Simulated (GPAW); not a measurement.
# Energy loss in ScAl₃ at growing momentum

ScAl₃ in the cubic space group Pm3̄m, with a = 4.088 Å. GPAW computed the loss function with PBE in the random-phase approximation, with local fields, on 11 × 11 × 11 k-points and with Lorentzian lines of 0.30 eV full width. Each curve belongs to one momentum that the fast electron hands over, and is widened by a Gaussian of 0.8 eV, much as a spectrometer would do.

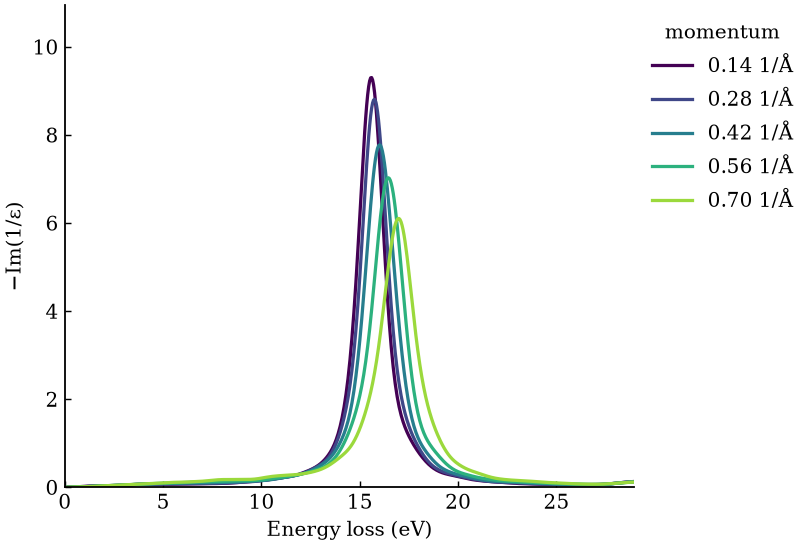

| momentum (1/Å) | highest point (eV) | its height |
| --- | --- | --- |
| 0.14 | 15.6 | 9.30 |
| 0.28 | 15.8 | 8.81 |
| 0.42 | 16.0 | 7.78 |
| 0.56 | 16.4 | 7.03 |
| 0.70 | 16.9 | 6.10 |

The highest point moves up with momentum, from 15.6 to 16.9 eV. Its height falls with each step. The momentum points along a cube edge.

Measured cost of this study's runs, whether or not they are used above (GPAW, PBE, ScAl3, 4 atoms, cutoff 500 eV), all on 1 thread of Arm Neoverse V2, shared host:

| run | k-mesh | local-field cutoff | wall time |
| --- | --- | --- | --- |
| SCF | 6×6×6 | – | 11 s |
| states at fixed density | 11×11×11 | – | 2.7 min |
| loss spectrum | 11×11×11 | 50 eV | 2.8 min |

Each time is that of one step. Some steps read the files of earlier runs, which need not all be listed here.
